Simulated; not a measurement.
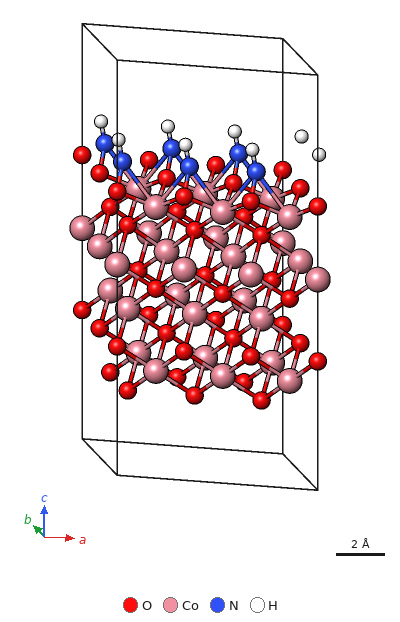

Fig. 1: The structure as given in the input (ball-and-stick view of the 3 × 2 repeat of the cell, with the vacuum cut short, seen slightly off an axis). An atom can appear more than once, as a periodic image.

Co$_{4}$HNO$_{5}$: geometry relaxation (part 1 of 4)

- system: Co$_{4}$HNO$_{5}$ (slab, 11 atoms in the cell)
- method: DFT PBEsol, scalar-relativistic, plane waves, PAW, spin-polarised

The structure derives from an entry of the Crystallography Open Database. The input holds or restrains some coordinates. Forces given for the steps count only the free coordinates. It belongs to a series of runs on one base structure; here: NH put at a bridge Co-Co site.

Input
```yaml
crystal:
  lattice:
    - [2.9464519463, 0.0, 0.0]
    - [-1.4732259732, 2.5517022365, 0.0]
    - [0.0, 0.0, 29.6230717602]
  atoms:
    - { symbol: O, position: [0.3333333333, 0.6666666667, 0.2869385076], spin: 0.12 }
    - { symbol: Co, position: [0.6666666667, 0.3333333333, 0.3275448289], spin: 0.14 }
    - { symbol: O, position: [0.0, 0.0, 0.3681511501], spin: 0.13 }
    - { symbol: Co, position: [0.3333333333, 0.6666666667, 0.4087574715], spin: 2.58 }
    - { symbol: O, position: [0.6666666667, 0.3333333333, 0.4502287947], spin: 0.33 }
    - { symbol: Co, position: [0.0, 0.0, 0.4901225651], spin: 2.56 }
    - { symbol: O, position: [0.3333333333, 0.6666666667, 0.5333748633], spin: 0.11 }
    - { symbol: Co, position: [0.6666666667, 0.3333333333, 0.5717378697], spin: 0.22 }
    - { symbol: O, position: [0.0, 0.0, 0.5990313957] }
    - { symbol: "N", position: [0.1666666667, 0.3333333333, 0.6354894649], spin: 2.0 }
    - { symbol: H, position: [0.0921556565, 0.2750174684, 0.6692469364] }
basis:
  ecutwfc: 420
kpoints:
  mp_grid: { grid: [12, 12, 1] }
hamiltonian:
  xc: pbesol
scf:
  occupations: { method: gaussian, width: 0.1 }
output:
  forces: true
  eigenvalues: true
  populations: true
  write_density: true
  write_potential: true
  elf: true
  volumetric_format: npy
magnetization:
  spin_polarized: true
relax:
  adjacent_minimum: "off"
  f_tol: 0.03
  max_steps: 70
  constraints: [{ sites: [0, 1, 2, 3] }]
efield:
  axis: 3
  dipole_correction: true
  ramp_width: 0.04
```

Run on 4 threads of Intel Xeon @ 2.50GHz (Skylake/Cascade Lake), 189 GiB of memory available, shared host.

Run as:
```bash
dft run input.yaml --threads 4 --pin off --max-ram 10240MiB --backend cpu --events-out ev --progress --plain --runs-dir out
```

The program's output
```
Engine: dft, x86_64-unknown-linux-gnu
Pseudopotentials: kind: paw
Pseudopotential: O, paw, valence charge 6, recommended cutoff 420 eV (normal), O.paw
Pseudopotential: Co, paw, valence charge 17, recommended cutoff 420 eV (normal), Co.paw
Pseudopotential: N, paw, valence charge 5, recommended cutoff 420 eV (normal), N.paw
Pseudopotential: H, paw, valence charge 1, recommended cutoff 420 eV (normal), H.paw
Functional definition: PBEsol
  exchange = pbesol_x
  correlation = pbesol_c
Crystal: 11 atoms, lattice volume = 222.720 Å³
Basis set: ecut = 420 eV, 4287 PW (Γ), exchange–correlation on 40×40×400 points (8 copies of the dense FFT grid, shifted against one another)
Bands: 68, of which v1, the nominal top of the filled ones, is band 52 counted from 1 (51 counted from 0)
Symmetry: 1 space group operations
k-points: 74 of 144 (time reversal used)
Non-local potential: O, projectors of the file, l = 0: 2, l = 1: 2, l = 2: 1
Non-local potential: Co, projectors of the file, l = 0: 3, l = 1: 2, l = 2: 3, l = 3: 1
Non-local potential: N, projectors of the file, l = 0: 2, l = 1: 2, l = 2: 1
Non-local potential: H, projectors of the file, l = 0: 2, l = 1: 1
PAW form: soft (Blöchl's): semilocal exchange-correlation on the pseudo side does not see the compensation charge
PAW frozen core: O, regenerated for the run's functional, and the local potential with it (the file was generated under x = pbe(κ = 0.804, μ = 0.2195149727645171), c = pbe(β = 0.06672455060314922))
PAW frozen core: Co, regenerated for the run's functional, and the local potential with it (the file was generated under x = pbe(κ = 0.804, μ = 0.2195149727645171), c = pbe(β = 0.06672455060314922))
PAW frozen core: N, regenerated for the run's functional, and the local potential with it (the file was generated under x = pbe(κ = 0.804, μ = 0.2195149727645171), c = pbe(β = 0.06672455060314922))
PAW one-centre angular grid: O, 110 points (default); XC on 64 Gauss nodes
PAW one-centre angular grid: Co, 590 points (default); XC on 64 Gauss nodes
PAW one-centre angular grid: N, 110 points (default); XC on 64 Gauss nodes
PAW one-centre angular grid: H, 110 points (default); XC on 64 Gauss nodes
Initial density: superposition of atomic densities (neutral atoms: chi_scale 0, normalization atom)
Starting moments: Σ|m| = 8.19 μB on 9 of 11 sites
Initial wavefunctions: pseudopotential atomic-orbital guess
Functional: x = pbesol(κ = 0.804, μ = 0.12345679012345678), c = pbesol(β = 0.046)
SCF iter   1: F=—  HF=-23544.113621 eV  |F-HF|=—  |Δ(HF+E_count)|=         —  Δρ=4.06e-2 (↑3.94e-2 ↓4.06e-2)  dr2=1.15e1  dr2_m=9.88e-1  M=6.390 μB ∫|m|=6.589 μB  β_m=1.00  ethr=3.10e-3  p=-0.000 e·Å  D=-3.58e-8 V/Å  ΔV_dip=0.00 eV  dr2_dipole=4.44e0  V_vac-E_F(+/−)=5.52/5.52 eV  ⟨swp⟩=7.4  Hψ=44648  notcnv=0  defer=330
Mixer restart at iter 1: flushing history
efield: sawtooth ramp at fractional position 0.9581 (placed from the atoms, in the widest stretch of the axis that holds none; the zero of the levels goes with the place), width 0.0400; the density the first Hamiltonian is built on has a dipole p = -0.000 e·Å; the dipole correction subtracts the counter field D = -3.58e-8 V/Å, which shifts the + side's vacuum level by +0.00 eV against the − side's; the planar-averaged density in the ramp window peaks in size at 1.1e-5 e/Å³
preconditioner: auto → LDOS  [metal: Δε(μ)=0.001 eV  Ē_g=10.957 eV  σ=0.100 eV  W_gap=0.00  n_scr=22 (ndim 8)  ℏωp=21.1 eV  f_vac=0.556  D(μ)=13.81/eV (n_scr^D=156)]
spin=Collinear: LDOS preconditioning applied to the charge; magnetization (m = ρ↑ − ρ↓) channel mixes plain (no charge-response kernel on spin).
SCF iter   2: F=—  HF=-23551.509555 eV  |F-HF|=—  |Δ(HF+E_count)|=    7.40e0  Δρ=2.62e-2 (↑2.62e-2 ↓2.50e-2)  dr2=4.65e0  dr2_m=5.80e-2  M=6.080 μB ∫|m|=6.333 μB  β_m=0.42  ethr=3.10e-3  p=0.053 e·Å  D=4.34e-2 V/Å  ΔV_dip=-1.29 eV  dr2_dipole=1.14e0  V_vac-E_F(+/−)=4.47/5.75 eV  ⟨swp⟩=2.3  Hψ=17233  notcnv=0  defer=1080
density mixer auto → msr1: a metal under ldos (density of states about μ 3.14 of a free-electron gas's, 22 screened modes)
SCF iter   3: F=—  HF=-23557.627753 eV  |F-HF|=—  |Δ(HF+E_count)|=    6.12e0  Δρ=1.57e-2 (↑1.57e-2 ↓1.39e-2)  dr2=1.00e0  dr2_m=1.46e-1  M=6.002 μB ∫|m|=6.263 μB  β_m=0.68  ethr=3.10e-3  p=0.132 e·Å  D=1.08e-1 V/Å  ΔV_dip=-3.19 eV  dr2_dipole=2.51e-2  V_vac-E_F(+/−)=3.40/6.59 eV  ⟨swp⟩=2.9  Hψ=16576  notcnv=0  defer=1073
SCF iter   4: F=—  HF=-23558.850096 eV  |F-HF|=—  |Δ(HF+E_count)|=    1.22e0  Δρ=4.71e-3 (↑4.71e-3 ↓3.87e-3)  dr2=2.32e-1  dr2_m=2.29e-2  M=5.986 μB ∫|m|=6.247 μB  β_m=0.71  ethr=9.61e-4  p=0.215 e·Å  D=1.75e-1 V/Å  ΔV_dip=-5.18 eV  dr2_dipole=8.84e-2  V_vac-E_F(+/−)=2.87/8.05 eV  ⟨swp⟩=2.4  Hψ=17420  notcnv=0  defer=1181
SCF iter   5: F=—  HF=-23558.875625 eV  |F-HF|=—  |Δ(HF+E_count)|=         —  Δρ=5.17e-3 (↑4.90e-3 ↓5.17e-3)  dr2=6.55e-2  dr2_m=4.92e-2  M=5.859 μB ∫|m|=6.252 μB  β_m=0.71  ethr=2.23e-4  p=0.211 e·Å  D=1.72e-1 V/Å  ΔV_dip=-5.08 eV  dr2_dipole=2.44e-2  V_vac-E_F(+/−)=2.80/7.88 eV  ⟨swp⟩=2.0  Hψ=11166  notcnv=0  defer=1189
SCF iter   6: F=—  HF=-23558.879734 eV  |F-HF|=—  |Δ(HF+E_count)|=   4.11e-3  Δρ=3.91e-3 (↑3.91e-3 ↓3.79e-3)  dr2=8.21e-3  dr2_m=2.98e-2  M=5.751 μB ∫|m|=6.228 μB  β_m=0.42  ethr=6.30e-5  p=0.213 e·Å  D=1.73e-1 V/Å  ΔV_dip=-5.12 eV  dr2_dipole=3.62e-3  V_vac-E_F(+/−)=2.82/7.93 eV  ⟨swp⟩=2.0  Hψ=14669  notcnv=0  defer=1189
SCF iter   7: F=—  HF=-23558.886496 eV  |F-HF|=—  |Δ(HF+E_count)|=   6.76e-3  Δρ=3.77e-3 (↑3.57e-3 ↓3.77e-3)  dr2=4.93e-3  dr2_m=2.68e-2  M=5.587 μB ∫|m|=6.211 μB  β_m=0.79  ethr=7.89e-6  p=0.205 e·Å  D=1.67e-1 V/Å  ΔV_dip=-4.94 eV  dr2_dipole=2.39e-3  V_vac-E_F(+/−)=2.84/7.78 eV  ⟨swp⟩=2.2  Hψ=18198  notcnv=0  defer=1213
SCF iter   8: F=—  HF=-23558.891403 eV  |F-HF|=—  |Δ(HF+E_count)|=   4.91e-3  Δρ=2.59e-3 (↑2.59e-3 ↓2.36e-3)  dr2=1.63e-2  dr2_m=1.18e-2  M=5.374 μB ∫|m|=6.203 μB  β_m=0.96  ethr=4.75e-6  p=0.210 e·Å  D=1.71e-1 V/Å  ΔV_dip=-5.06 eV  dr2_dipole=6.91e-3  V_vac-E_F(+/−)=2.80/7.86 eV  ⟨swp⟩=3.0  Hψ=21013  notcnv=0  defer=1255
SCF iter   9: F=—  HF=-23558.900215 eV  |F-HF|=—  |Δ(HF+E_count)|=   8.81e-3  Δρ=4.79e-3 (↑2.90e-3 ↓4.79e-3)  dr2=1.51e-2  dr2_m=2.80e-2  M=5.106 μB ∫|m|=6.405 μB  β_m=0.42  ethr=4.75e-6  p=0.209 e·Å  D=1.70e-1 V/Å  ΔV_dip=-5.03 eV  dr2_dipole=3.90e-5  V_vac-E_F(+/−)=2.77/7.80 eV  ⟨swp⟩=3.0  Hψ=21680  notcnv=0  defer=1261
SCF iter  10: F=—  HF=-23558.901047 eV  |F-HF|=—  |Δ(HF+E_count)|=   8.32e-4  Δρ=3.88e-3 (↑3.87e-3 ↓3.88e-3)  dr2=6.90e-3  dr2_m=2.99e-2  M=4.897 μB ∫|m|=6.609 μB  β_m=0.99  ethr=4.75e-6  p=0.213 e·Å  D=1.73e-1 V/Å  ΔV_dip=-5.13 eV  dr2_dipole=1.26e-3  V_vac-E_F(+/−)=2.79/7.92 eV  ⟨swp⟩=2.2  Hψ=18976  notcnv=0  defer=1261
SCF iter  11: F=—  HF=-23558.903685 eV  |F-HF|=—  |Δ(HF+E_count)|=   2.64e-3  Δρ=4.09e-3 (↑2.64e-3 ↓4.09e-3)  dr2=9.73e-3  dr2_m=2.16e-2  M=4.754 μB ∫|m|=6.745 μB  β_m=1.00  ethr=4.75e-6  p=0.206 e·Å  D=1.67e-1 V/Å  ΔV_dip=-4.95 eV  dr2_dipole=1.77e-3  V_vac-E_F(+/−)=2.74/7.69 eV  ⟨swp⟩=2.8  Hψ=19978  notcnv=0  defer=1252
SCF iter  12: F=—  HF=-23558.906137 eV  |F-HF|=—  |Δ(HF+E_count)|=   2.45e-3  Δρ=2.42e-3 (↑2.12e-3 ↓2.42e-3)  dr2=2.00e-2  dr2_m=5.92e-3  M=4.628 μB ∫|m|=6.842 μB  β_m=0.12  ethr=4.75e-6  p=0.214 e·Å  D=1.74e-1 V/Å  ΔV_dip=-5.15 eV  dr2_dipole=3.75e-3  V_vac-E_F(+/−)=2.71/7.86 eV  ⟨swp⟩=2.9  Hψ=20806  notcnv=0  defer=1250
SCF iter  13: F=—  HF=-23558.900858 eV  |F-HF|=—  |Δ(HF+E_count)|=   5.28e-3  Δρ=2.58e-3 (↑1.98e-3 ↓2.58e-3)  dr2=6.43e-3  dr2_m=9.19e-3  M=4.605 μB ∫|m|=6.894 μB  β_m=0.06  ethr=4.75e-6  p=0.216 e·Å  D=1.75e-1 V/Å  ΔV_dip=-5.19 eV  dr2_dipole=1.13e-4  V_vac-E_F(+/−)=2.66/7.86 eV  ⟨swp⟩=2.5  Hψ=18926  notcnv=0  defer=1251
SCF iter  14: F=—  HF=-23558.900791 eV  |F-HF|=—  |Δ(HF+E_count)|=   6.66e-5  Δρ=1.43e-3 (↑1.16e-3 ↓1.43e-3)  dr2=4.60e-3  dr2_m=2.44e-3  M=4.469 μB ∫|m|=7.027 μB  β_m=0.50  ethr=4.75e-6  p=0.215 e·Å  D=1.75e-1 V/Å  ΔV_dip=-5.18 eV  dr2_dipole=2.81e-4  V_vac-E_F(+/−)=2.65/7.83 eV  ⟨swp⟩=2.9  Hψ=19853  notcnv=0  defer=1251
SCF iter  15: F=—  HF=-23558.905406 eV  |F-HF|=—  |Δ(HF+E_count)|=         —  Δρ=5.64e-3 (↑5.18e-3 ↓5.64e-3)  dr2=4.35e-3  dr2_m=5.83e-2  M=4.240 μB ∫|m|=7.283 μB  β_m=0.50  ethr=4.42e-6  p=0.217 e·Å  D=1.77e-1 V/Å  ΔV_dip=-5.23 eV  dr2_dipole=1.23e-4  V_vac-E_F(+/−)=2.63/7.86 eV  ⟨swp⟩=2.9  Hψ=21910  notcnv=0  defer=1249
Mixer restart at iter 15: flushing history
SCF iter  16: F=—  HF=-23558.903773 eV  |F-HF|=—  |Δ(HF+E_count)|=   1.63e-3  Δρ=3.69e-3 (↑3.48e-3 ↓3.69e-3)  dr2=1.84e-3  dr2_m=2.57e-2  M=4.274 μB ∫|m|=7.242 μB  β_m=0.75  ethr=4.18e-6  p=0.217 e·Å  D=1.77e-1 V/Å  ΔV_dip=-5.23 eV  dr2_dipole=2.63e-5  V_vac-E_F(+/−)=2.64/7.87 eV  ⟨swp⟩=2.0  Hψ=15785  notcnv=0  defer=1237
SCF iter  17: F=—  HF=-23558.903313 eV  |F-HF|=—  |Δ(HF+E_count)|=   4.60e-4  Δρ=9.40e-4 (↑9.40e-4 ↓8.99e-4)  dr2=6.04e-4  dr2_m=1.52e-3  M=4.361 μB ∫|m|=7.143 μB  β_m=0.88  ethr=1.77e-6  p=0.216 e·Å  D=1.75e-1 V/Å  ΔV_dip=-5.19 eV  dr2_dipole=1.96e-5  V_vac-E_F(+/−)=2.68/7.86 eV  ⟨swp⟩=3.0  Hψ=21297  notcnv=0  defer=1237
SCF iter  18: F=—  HF=-23558.903668 eV  |F-HF|=—  |Δ(HF+E_count)|=   3.55e-4  Δρ=6.03e-4 (↑5.20e-4 ↓6.03e-4)  dr2=1.01e-3  dr2_m=2.47e-4  M=4.403 μB ∫|m|=7.097 μB  β_m=0.84  ethr=5.81e-7  p=0.217 e·Å  D=1.76e-1 V/Å  ΔV_dip=-5.21 eV  dr2_dipole=3.25e-5  V_vac-E_F(+/−)=2.69/7.90 eV  ⟨swp⟩=2.7  Hψ=19193  notcnv=0  defer=1237
SCF iter  19: F=—  HF=-23558.903510 eV  |F-HF|=—  |Δ(HF+E_count)|=   1.58e-4  Δρ=2.88e-4 (↑2.88e-4 ↓2.37e-4)  dr2=2.29e-4  dr2_m=6.14e-5  M=4.428 μB ∫|m|=7.074 μB  β_m=0.88  ethr=5.81e-7  p=0.215 e·Å  D=1.74e-1 V/Å  ΔV_dip=-5.17 eV  dr2_dipole=1.03e-6  V_vac-E_F(+/−)=2.69/7.86 eV  ⟨swp⟩=2.6  Hψ=18102  notcnv=0  defer=1237
SCF iter  20: F=—  HF=-23558.903504 eV  |F-HF|=—  |Δ(HF+E_count)|=   6.15e-6  Δρ=1.65e-4 (↑1.58e-4 ↓1.65e-4)  dr2=2.32e-5  dr2_m=4.67e-5  M=4.434 μB ∫|m|=7.066 μB  β_m=0.94  ethr=2.20e-7  p=0.215 e·Å  D=1.75e-1 V/Å  ΔV_dip=-5.18 eV  dr2_dipole=9.85e-7  V_vac-E_F(+/−)=2.70/7.88 eV  ⟨swp⟩=2.8  Hψ=18155  notcnv=0  defer=1237
SCF iter  21: F=—  HF=-23558.903511 eV  |F-HF|=—  |Δ(HF+E_count)|=   7.74e-6  Δρ=7.66e-5 (↑7.07e-5 ↓7.66e-5)  dr2=1.68e-5  dr2_m=5.40e-6  M=4.441 μB ∫|m|=7.060 μB  β_m=0.95  ethr=2.23e-8  p=0.215 e·Å  D=1.75e-1 V/Å  ΔV_dip=-5.18 eV  dr2_dipole=2.18e-6  V_vac-E_F(+/−)=2.69/7.87 eV  ⟨swp⟩=3.0  Hψ=21686  notcnv=0  defer=1237
SCF iter  22: F=—  HF=-23558.903510 eV  |F-HF|=—  |Δ(HF+E_count)|=   1.70e-6  Δρ=6.37e-5 (↑4.28e-5 ↓6.37e-5)  dr2=1.52e-5  dr2_m=7.27e-7  M=4.443 μB ∫|m|=7.058 μB  β_m=0.80  ethr=1.61e-8  p=0.215 e·Å  D=1.75e-1 V/Å  ΔV_dip=-5.18 eV  dr2_dipole=1.27e-6  V_vac-E_F(+/−)=2.69/7.88 eV  ⟨swp⟩=2.3  Hψ=18036  notcnv=0  defer=1237
SCF iter  23: F=-23558.903506 eV  HF=-23558.903508 eV  |F-HF|=1.92e-6  |Δ(HF+E_count)|=   1.82e-6  Δρ=2.60e-5 (↑9.23e-6 ↓2.60e-5)  dr2=2.35e-6  dr2_m=3.06e-7  M=4.443 μB ∫|m|=7.058 μB  ethr=1.46e-8  p=0.215 e·Å  D=1.75e-1 V/Å  ΔV_dip=-5.18 eV  dr2_dipole=8.83e-9  V_vac-E_F(+/−)=2.69/7.88 eV  ⟨swp⟩=24.9  Hψ=114229  notcnv=0
SCF 1 converged in 23 iterations: F = -23558.903506 eV  dr2 = 2.35e-6
  greatest PAW one-centre occupation: 1.004 electrons in one spin orbital (limit 2), on the Co atom at site 5 (counted from 0), in its partial waves of l = 1
relax step   1: F+E_penalty+E_count = -23558.90350593 eV  Δ(F+E_penalty+E_count) = +0.000e0 eV  max|allowed force component| = 2.352e0 eV/Å  Δτ_max = 0.0000 Å  (23 SCF iters, dr2 threshold 2.25e-5 eV, accepted)
Initial density: handed on by an earlier stage of this run
Starting moments: Σ|m| = 8.19 μB on 9 of 11 sites; this step starts from the density that it was given
Initial wavefunctions: those handed on with the density
iter 1 solved again at ethr=2.24e-4 eV; its pass at ethr=3.10e-3 eV (dr2=2.33e-1 eV) is discarded
```

Time and hardware: the PBEsol relaxation behind this (11 atoms in its input) took 70 min (wall time) on 4 threads of Intel Xeon at 2.5 GHz (Skylake/Cascade Lake). The machine was shared, and the program was a development build.
